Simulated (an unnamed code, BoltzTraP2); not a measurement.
# Band extrema and thermoelectric coefficients of Ca2AsI, part 2 of 4

Wanted: the gap, valleys, effective masses and constant-relaxation-time transport of Ca2AsI.

unnamed code; DFT LDA, scalar-relativistic, plane waves, PAW.

So far, gap on the ground-state mesh (eV): step 2 (a first look on a coarse mesh) 1.46; step 3 (relaxing cell and atoms, k-mesh 9×9×9, smearing width 0.02 eV) 1.25. The relaxed cell has a = 4.267, c = 21.618 Å (conventional setting).

**5. Tighter thresholds**

The runs that follow take small differences, which need a base closer to rest than an ordinary relaxation gives.

Contents of input.yaml:

```yaml
crystal:
  lattice:
    - [2.1333652197, 1.2316991454, 7.2060079084]
    - [-2.1333652197, 1.2316991454, 7.2060079084]
    - [0.0, -2.4633978062, 7.2060079912]
  atoms:
    - { symbol: Ca, position: [0.2326522509, 0.2326522509, 0.2326522509] }
    - { symbol: Ca, position: [0.7673477491, 0.7673477491, 0.7673477491] }
    - { symbol: As, position: [0.5, 0.5, 0.5] }
    - { symbol: I, position: [1.0, 0.0, 0.0] }
kpoints:
  mp_grid: { grid: [9, 9, 9] }
hamiltonian:
  xc: lda
scf:
  occupations: { method: fixed }
output:
  forces: true
  stress: true
  eigenvalues: true
relax:
  adjacent_minimum: "off"
  f_tol: 0.001
  max_steps: 60
  cell: { stress_tol: 0.01 }
```

The run is started by

```console
$ dft run input.yaml --threads 2 --pin off --max-ram 5120MiB --backend cpu --events-out ev --progress --plain --runs-dir out
```

Numbers of over 12 decimals in the logs are rounded to 6 here.

Output:

```text
[...]
Crystal: 4 atoms, lattice volume = 113.610 Å³
Basis set: ecut = 420 eV, 2209 PW (Γ), FFT grids on a1−a3, a2−a3, a3
Bands: 32, of which v1, the nominal top of the filled ones, is band 26 counted from 1 (25 counted from 0)
Symmetry: 12 space group operations
[...]
k-points: 85 of 729
[...]
--- Relaxed structure (4 steps of the walk, 3 accepted, 1 SCFs on fresh bases) ---
[...]
cell:  # Å, volume = 113.6319 Å³
    - [2.133817, 1.231960, 7.204355]
    - [-2.133817, 1.231960, 7.204355]
    - [0, -2.463920, 7.204355]
  atoms:
    - { symbol: Ca, position: [0.232641, 0.232641, 0.232641] }
    - { symbol: Ca, position: [0.767359, 0.767359, 0.767359] }
    - { symbol: As, position: [0.5, 0.5, 0.5] }
    - { symbol: I, position: [1.0, 0.0, 5.551115123125783e-17] }
[key lines of the parts left out:]
SCF converged after 5 iterations
Free energy (F): -15680.658613 eV
Fermi energy:    7.683358 eV
P = ⅓ Tr σ = 0.0005 GPa (0.005 kbar)
```

Elapsed: 27 s, on 2 threads of Intel Xeon Platinum 8375C at 2.90GHz (Ice Lake), shared host; peak memory 0.61 GiB.

Little changed from the start: no atom moved by 0.005 Å and no cell edge by 0.1 %.

Numbers from this step:

| Item | Value |
| --- | --- |
| pressure | 5.21e-4 GPa |
| volume per atom | 28.41 Å³ |
| gap on the ground-state mesh | 1.251 eV |
| direct gap on the ground-state mesh | 1.578 eV |

**6. Band mesh and path**

Transport needs the bands over the whole zone. They are solved at fixed density on 18×18×18 points, with empty bands.

Contents of input.yaml:

```yaml
crystal:
  lattice:
    - [2.1338172981, 1.2319601529, 7.2043550867]
    - [-2.1338172981, 1.2319601529, 7.2043550867]
    - [0.0, -2.4639198214, 7.2043551695]
  atoms:
    - { symbol: Ca, position: [0.2326414727, 0.2326414727, 0.2326414727] }
    - { symbol: Ca, position: [0.7673585273, 0.7673585273, 0.7673585273] }
    - { symbol: As, position: [0.5, 0.5, 0.5] }
    - { symbol: I, position: [1.0, 0.0, 0.0] }
kpoints:
  mp_grid: { grid: [9, 9, 9] }
  band_path:
    path:
      - [[0.0, 0.0, 0.0], [0.5, 0.5, 0.5], [0.81383885, 0.18616115, 0.5]]
      - [[0.5, -0.18616115, 0.18616115], [0.5, 0.0, 0.0], [0.0, 0.0, 0.0], [0.34308057, -0.34308057, 0.0]]
      - [[0.65691943, 0.0, 0.34308057], [0.5, 0.0, 0.5], [0.0, 0.0, 0.0]]
    npoints: 8
hamiltonian:
  xc: lda
scf:
  occupations: { method: gaussian, width: 0.01 }
  n_extra_bands: 10
output:
  eigenvalues: true
  boltztrap: { nscf_kmesh: [18, 18, 18] }
checkpoint:
  read: start.run
  write: ck
  compress: false
  write_wavefunctions: false
  write_every: 100000
```

Output:

```text
[...]
Crystal: 4 atoms, lattice volume = 113.632 Å³
Basis set: ecut = 420 eV, 2209 PW (Γ), FFT grids on a1−a3, a2−a3, a3
Bands: 36, of which v1, the nominal top of the filled ones, is band 26 counted from 1 (25 counted from 0)
Symmetry: 12 space group operations
[...]
k-points: 85 of 729
[...]
SCF iter   3: F=-15680.658613 eV  HF=-15680.658613 eV  |F-HF|=9.64e-11  |Δ(HF+E_count)|=  7.09e-11  Δρ=3.28e-7  dr2=1.32e-10  ethr=1.00e-12  ⟨swp⟩=1.1  Hψ=6471  notcnv=0
SCF 1 converged in 3 iterations: F = -15680.658613 eV  dr2 = 1.32e-10
[...]
NSCF: frozen V_eff on 59 k-points
[...]
SCF converged after 3 iterations
Free energy (F): -15680.658613 eV
[...]
Internal energy: -15680.658613 eV  (E = F + TS)
E sigma→0 (E₀):  -15680.658613 eV
Fermi energy:    8.308776 eV
[...]
--- Band table (eV; the first three rows and the last of 85) ---
  k-point 0: bands = [... 22 lower, 5.0582, 7.1430, 7.6834, 7.6834, 9.9215, 10.5215, 10.5215, 10.6295, ... 6 higher]
  k-point 1: bands = [... 22 lower, 4.9983, 7.0537, 7.2512, 7.6182, 10.2528, 10.5296, 10.7613, 10.8103, ... 6 higher]
  k-point 2: bands = [... 22 lower, 4.8507, 6.5242, 6.9393, 7.4962, 10.0315, 10.7887, 10.9895, 11.3230, ... 6 higher]
  k-point 84: bands = [... 22 lower, 5.0383, 6.1016, 7.2727, 7.4508, 10.1043, 10.8214, 10.9380, 10.9725, ... 6 higher]
```

Elapsed: 28 s, on 2 threads; peak memory 1.2 GiB; 55 s of CPU time.

The electronic bands at the labelled points (eV, zero at the Fermi level of the run; v1 is the highest filled band, c1 the lowest empty one):

```
     point     v4     v3     v2     v1    c1    c2    c3    c4
         Γ  -3.25  -1.17  -0.62  -0.62  1.61  2.21  2.21  2.32
         T  -3.20  -2.41  -0.85  -0.85  1.64  2.58  2.58  2.80
        H2  -4.36  -2.10  -1.99  -1.17  2.07  2.13  3.08  3.23
jump to H0  -4.36  -2.10  -1.99  -1.17  2.07  2.13  3.08  3.23
         L  -3.73  -2.81  -1.51  -0.97  1.42  2.13  3.06  3.72
         Γ  -3.25  -1.17  -0.62  -0.62  1.61  2.21  2.21  2.32
        S0  -4.35  -2.07  -2.05  -1.18  2.01  2.38  2.94  3.22
jump to S2  -4.35  -2.07  -2.05  -1.18  2.01  2.38  2.94  3.22
         F  -3.73  -2.29  -1.13  -0.96  0.59  2.15  2.36  3.39
         Γ  -3.25  -1.17  -0.62  -0.62  1.61  2.21  2.21  2.32
```

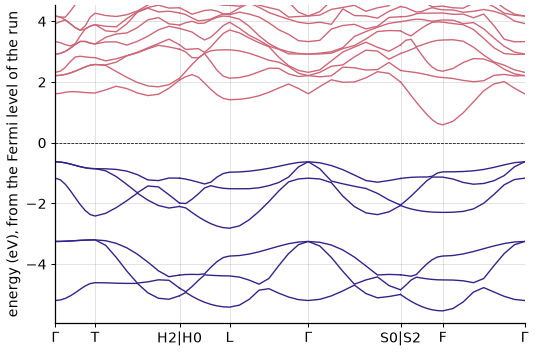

Electronic bands along the path; lines of filled and empty bands in two colours.

The path shows an indirect gap of 1.22 eV (valence top at Γ, conduction bottom at F). The least direct gap is 1.55 eV.

**7. Curvature at the band edges**

The curvature is taken from levels at small steps around each extremum, in 13 directions and at two step lengths.

input.yaml, the sections that differ from step 6:

```yaml
kpoints:
  mp_grid: { grid: [9, 9, 9] }
output:
  eigenvalues: true
  eigenstates:
    kpoints:
      - [0.0, -0.5, -0.5]
      - [0.002716861, -0.502716861, -0.5]
      - [0.00156858, -0.49843142, -0.50313716]
      - [0.00917287, -0.49082713, -0.49082713]
      - [0.003030264, -0.500811957, -0.502218307]
      - [0.000811957, -0.503030264, -0.497781693]
      - [0.008407309, -0.495434912, -0.493513801]
      - [-0.004565088, -0.508407309, -0.506486199]
      [... 98 more points cut here ...]
# crystal, hamiltonian, scf, checkpoint: as in step 6
```

Output:

```text
[...]
Crystal: 4 atoms, lattice volume = 113.632 Å³
Basis set: ecut = 420 eV, 2209 PW (Γ), FFT grids on a1−a3, a2−a3, a3
Bands: 36, of which v1, the nominal top of the filled ones, is band 26 counted from 1 (25 counted from 0)
Symmetry: 12 space group operations
[...]
k-points: 85 of 729
[...]
SCF iter   3: F=-15680.658613 eV  HF=-15680.658613 eV  |F-HF|=9.64e-11  |Δ(HF+E_count)|=  7.09e-11  Δρ=3.28e-7  dr2=1.32e-10  ethr=1.00e-12  ⟨swp⟩=1.1  Hψ=6471  notcnv=0
SCF 1 converged in 3 iterations: F = -15680.658613 eV  dr2 = 1.32e-10
[...]
SCF converged after 3 iterations
Free energy (F): -15680.658613 eV
[...]
Internal energy: -15680.658613 eV  (E = F + TS)
E sigma→0 (E₀):  -15680.658613 eV
Fermi energy:    8.308776 eV
[...]
--- Band table (eV; the first three rows and the last of 85) ---
  k-point 0: bands = [... 22 lower, 5.0582, 7.1430, 7.6834, 7.6834, 9.9215, 10.5215, 10.5215, 10.6295, ... 6 higher]
  k-point 1: bands = [... 22 lower, 4.9983, 7.0537, 7.2512, 7.6182, 10.2528, 10.5296, 10.7613, 10.8103, ... 6 higher]
  k-point 2: bands = [... 22 lower, 4.8507, 6.5242, 6.9393, 7.4962, 10.0315, 10.7887, 10.9895, 11.3230, ... 6 higher]
  k-point 84: bands = [... 22 lower, 5.0383, 6.1016, 7.2727, 7.4508, 10.1043, 10.8214, 10.9380, 10.9725, ... 6 higher]
```

Wall time 9.2 s (2 threads); peak memory 0.59 GiB.

Numbers from this step:

* gap: 1.217 eV
* least direct gap at the extrema: 1.549 eV

Principal masses from central differences at 0.008 and 0.03 1/Å; none where several bands meet, where no mass tensor could be fitted or where the gap at the point is too small for a parabola. Band extrema:

```
      band  point  k1    k2    k3  valleys in the zone  degeneracy  E - E_VBM (eV)  direct gap there (eV)  m1 (m_e)  m2 (m_e)  m3 (m_e)  DOS mass of one valley (m_e)  conductivity mass (m_e)  non-parabolicity (1/eV)
conduction      F   0  -0.5  -0.5                    3           1           1.217                  1.549     0.268     0.293      1.48                         0.487                    0.383                        -
   valence      Γ   0     0     0                    1           2               0                  2.238         -         -         -                             -                        -                        -
```

Cartesian directions of the cell. Directional masses, by row:

```
      band  point  branch from the edge  offset from the edge (eV)  m along 100 (m_e)  m along 010 (m_e)  m along 001 (m_e)  m along 110 (m_e)  m along 101 (m_e)  m along 011 (m_e)  m along 111 (m_e)
conduction      F                     1                          0              0.459              0.311              0.411              0.556              0.856              0.462               1.23
   valence      Γ                     1                          0               1.78               1.79                1.2               1.78               1.45               1.25               1.72
   valence      Γ                     2                          0              0.227              0.227                1.2              0.227               0.38              0.396              0.304
```

Band alignment, in eV, zero at the valence-band maximum:

```
              energy (eV)
conduction F         1.22
   valence Γ         0.00
   valence Γ         0.00
```

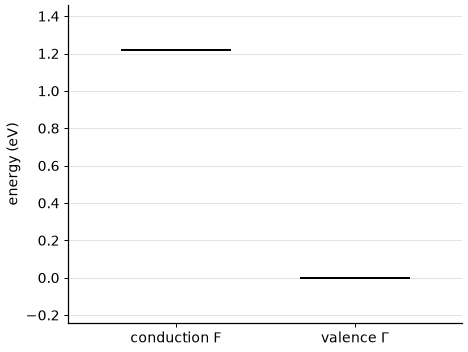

Band alignment.

The refined gap is 1.217 eV, 34 meV under the value on the ground-state mesh, which misses an extremum. Spin–orbit coupling is left out, and with these heavy atoms it can move the edges and change the masses.

[end of part 2 of 4]

[Launcher and loader lines and one remark on files are left out of these logs.]

[Logs are printed without paths, hosts, clocks, repeated set-up lines and the standing remarks that a program may print on its own settings, such as how far it seeks lower states.]

[Hosts, paths, dates, database ids (printed as entryN), source tags and the programs' standing remarks are cut or masked in the printed files.]
